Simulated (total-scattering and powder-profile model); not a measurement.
# Peak widths in the powder pattern of MgAlB₄: size and strain

MgAlB₄ (space group P6/mmm, No. 191); a = 3.027 Å and c = 6.722 Å (computed by DFT). The lines were simulated for Mo Kα₁ and Kα₂ radiation with everything equal but the crystallites: large ones, ones of 100 nm and 8 nm, and ones with a microstrain of 0.4 %. The left panel shows the shape that the simulation gives one line, without its neighbours; the right one shows the widths of all lines. All widths are those of the Kα₁ line alone; the Kα₂ line beside it widens the peak that is measured.

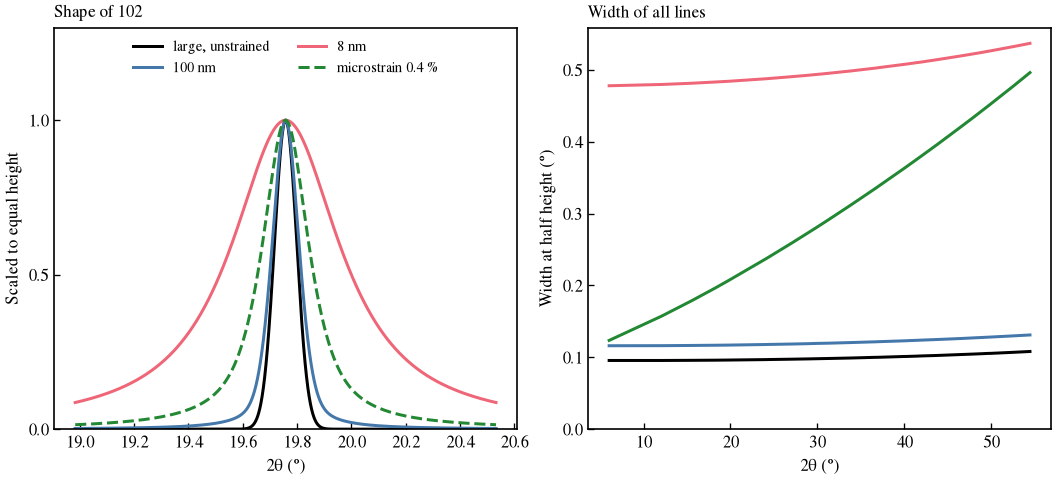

(102) at 19.8° is 0.096° wide for large, unstrained crystallites, which is the instrument's share, and 0.484° for crystallites of 8 nm. Scherrer's formula D = 0.9λ/(β cos θ), with the difference of 0.388° as β, gives 9.6 nm against the 8 nm put in; the two widths don't simply add, since the instrument's part is Gaussian and that of the size Lorentzian. Microstrain, a spread of the lattice constants, broadens lines by 4ε tan θ and so acts most at high angles (0.123° to 0.496° wide over this range at 0.4 %), while the size broadens them by 1/cos θ, nearly evenly at low angles. That difference tells the two apart. The run says nothing on whether this crystal structure is the stable one.
